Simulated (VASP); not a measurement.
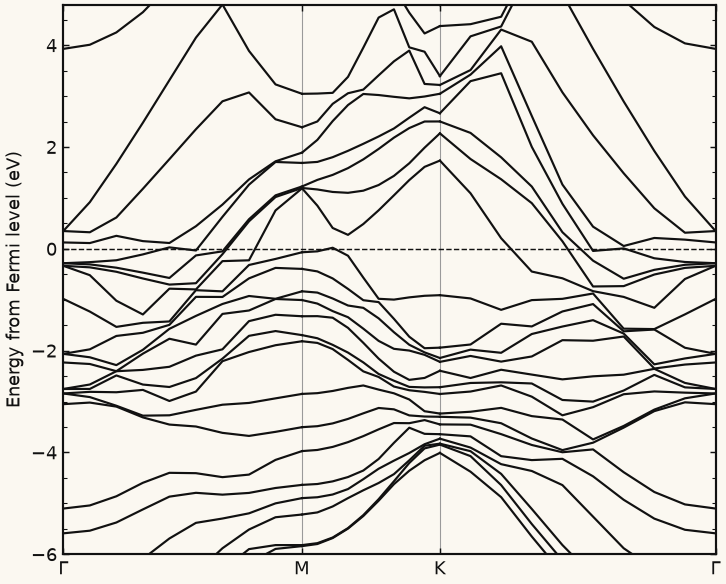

Band structure. Energies are counted from the Fermi level.

Structure: a slab of IrZn, 6 atoms in the cell.

Computed with VASP 6.6.1: PBE, VASP PAW PBE potentials, release 64 (Zn, Ir), no spin polarisation, no spin-orbit coupling, 8×8×1 k mesh, 520 eV cutoff, Fermi-Dirac smearing of 0.05 eV.

**Metal, semiconductor or insulator?**

A metal: bands cross the Fermi level along this path.

**Which levels at K lie nearest to the Fermi level?**

At K the nearest levels lie 0.91 eV below and 1.73 eV above the Fermi level.

Spin-orbit coupling is left out, which matters for Ir. The k mesh is thin for a metal, so its Fermi level is uncertain. The cell was derived from a database entry in an earlier step, so it needn't be the measured one. Bands are joined in order of energy, so crossings between the computed points show as kinks or gaps.

The PBE band structure behind this (6 atoms in its input) took 7.2 min of wall time on one MPI rank of Intel Xeon 6975P-C (Granite Rapids). Command: `mpirun -np 1 vasp_std > vasp.out`. The host was shared with other jobs.
